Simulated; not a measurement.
# AlAs: one crystal, several gaps

AlAs in the cubic space group F4̄3m; a = 5.661 Å. Every run used the same cell, in the unnamed code. The run uses the measured cell.

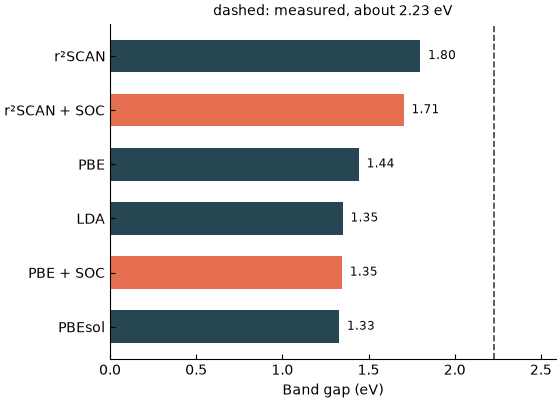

PBEsol gives the smallest gap, 1.33 eV, and r²SCAN the largest, 1.80 eV. Spin–orbit coupling (SOC) lowers the gap of PBE by 0.10 eV. Beside the measured gap of about 2.23 eV, PBEsol lies 40 % too low and r²SCAN 19 % too low. All place the valence top at Γ and the conduction bottom at X.

Unless a measurement is named, the values are calculated.

Measured cost of this study's runs, whether or not they are used above (AlAs, 2 atoms), all on 4 threads of Arm Neoverse V2, shared host:

| program | run | level | k-mesh | cutoff | dense mesh | runs | wall time |
| --- | --- | --- | --- | --- | --- | --- | --- |
| unnamed code | SCF | PBE | 6×6×6 to 8×8×8 | 420 eV to 1142.9 eV | – | 4 | 0.36 to 1.9 s each |
| unnamed code | SCF, dense-mesh levels and bands, from a saved state | PBE | 8×8×8 | 420 eV to 1142.9 eV | 16×16×16 to 20×20×20 | 3 | 2.2 to 9.9 s each |
| unnamed code | SCF and states at listed k-points, from a saved state | PBE | 8×8×8 | 420 eV to 1142.9 eV | – | 3 | 2.4 to 10 s each |
| BoltzTraP2 | BoltzTraP2 interpolation and integration | PBE | – | – | 16×16×16 to 20×20×20 | 3 | 4.4 to 5.2 s each |
| unnamed code | SCF and states at listed k-points | PBE | 6×6×6 | 420 eV | – | 8 | 0.59 to 0.89 s each |
| unnamed code | relaxation of atoms and states at listed k-points | PBE | 6×6×6 | 420 eV | – | 4 | 1.8 to 1.9 s each |
| unnamed code | DFPT phonons | PBE | 8×8×8 | 420 eV | – | 1 | 12 s |
| unnamed code | SCF | PBE, spin-orbit | 8×8×8 | 420 eV | – | 1 | 2.2 s |
| unnamed code | SCF, dense-mesh levels and bands, from a saved state | PBE, spin-orbit | 8×8×8 | 420 eV | 14×14×14 | 1 | 8.4 s |
| unnamed code | SCF and states at listed k-points, from a saved state | PBE, spin-orbit | 8×8×8 | 420 eV | – | 1 | 12 s |
| BoltzTraP2 | BoltzTraP2 interpolation and integration | PBE, spin-orbit | – | – | 14×14×14 | 1 | 4.6 s |
| unnamed code | SCF and states at listed k-points | PBE, spin-orbit | 6×6×6 | 420 eV | – | 4 | 1.7 to 2.8 s each |
| unnamed code | relaxation of atoms and states at listed k-points | PBE, spin-orbit | 6×6×6 | 420 eV | – | 2 | 7.1 s each |
| unnamed code | cell relaxation | PBE | 8×8×8 | 420 eV | – | 1 | 3.2 s |
